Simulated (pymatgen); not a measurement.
# HgS: X-ray and neutron lines compared

HgS in the cubic space group Fm3̄m; a = 5.582 Å (computed by DFT). The two patterns below are simulations from the same structure, for X-rays of 0.4592 Å and neutrons of 1.909 Å (without magnetic scattering). The axis d doesn’t depend on the wavelength, so lines of the same planes stand at the same place.

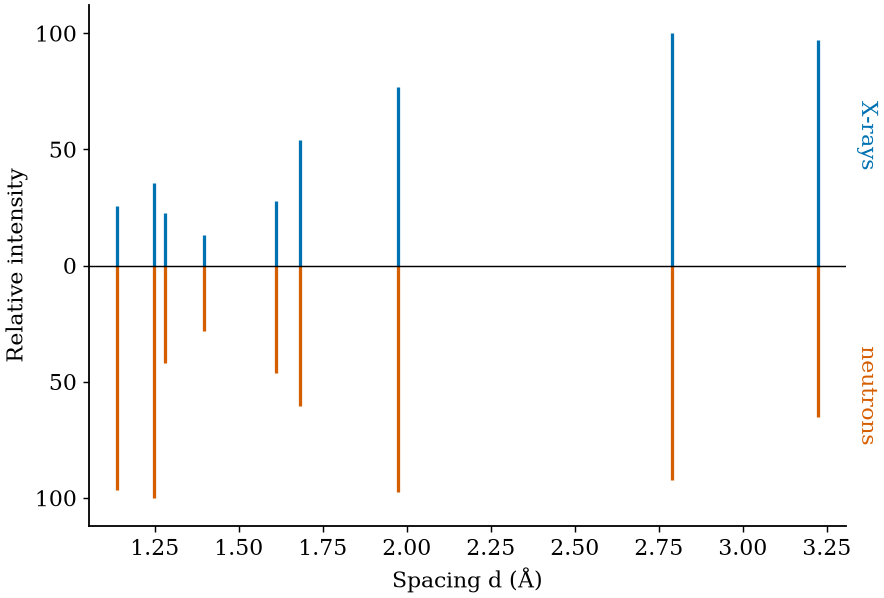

In the range that both cover, (200) (d = 2.791 Å) is the strongest line with X-rays and (420) (d = 1.248 Å) with neutrons. (422) goes from 26 % with X-rays to 97 % with neutrons. (111) goes from 97 % with X-rays to 65 % with neutrons. X-rays scatter from electrons, so Hg with 80 of them outweighs S with 16, and the atoms' scattering falls off towards small d. Neutrons scatter from nuclei, without such a fall-off, and with scattering lengths that have nothing to do with the number of electrons: 12.7 fm for Hg and 2.8 fm for S. The X-ray pattern was computed with B factors of 0.7 to 1.4 Å², the neutron pattern with B factors of 0.3 to 0.4 Å². Both patterns are scaled to their strongest line in the range shown; lines under about 2 % are missing.

Run times and hardware (pymatgen, HgS), all on 1 thread of Arm Neoverse V1, shared host:

| run | wall time |
| --- | --- |
| X-ray powder pattern | 2 s |
| neutron powder pattern | 1.5 s |
